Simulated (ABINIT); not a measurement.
# Band structure of KBr

KBr in the cubic space group Pm3̄m; a = 4.043 Å. The plot shows bands taken from an LDA calculation by ABINIT (a plane-wave cutoff of 871 eV). Dots are the computed points. Zero is the top of the valence band.

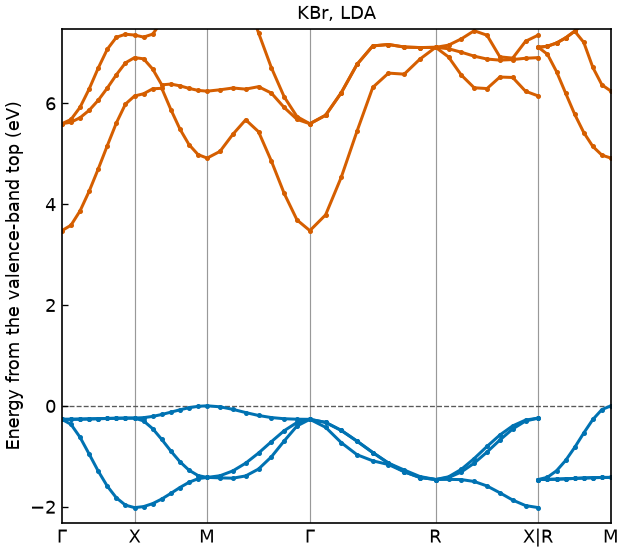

On the lines shown, the highest filled state is at M, the lowest empty one at Γ. The gap between them is 3.47 eV and indirect; the smallest vertical gap is 3.74 eV, at Γ. The uppermost set of filled bands, three in number, spans 2.0 eV on these lines. Gaps from LDA tend to fall short of measured ones, often by a third or more. Spin–orbit coupling isn't included. This is not the usual form of KBr, which has the space group Fm3̄m.

```
point  highest filled (eV)  lowest empty (eV)  difference (eV)
    Γ                −0.27               3.47             3.74
    X                −0.24               6.14             6.39
    M                 0.00               4.91             4.91
    R                −1.46               7.11             8.57
```

Wall times in the study that this comes from, which may hold more runs than are used here (ABINIT, LDA, KBr, 2 atoms, cutoff 32 Ha), all on 4 MPI ranks of Arm Neoverse V1, shared host:

| run | k-mesh | wall time |
| --- | --- | --- |
| SCF | 6×6×6 | 9 s |
| bands | – | 16 s |

Each time is that of one step. Some steps read the files of earlier runs, which need not all be listed here.
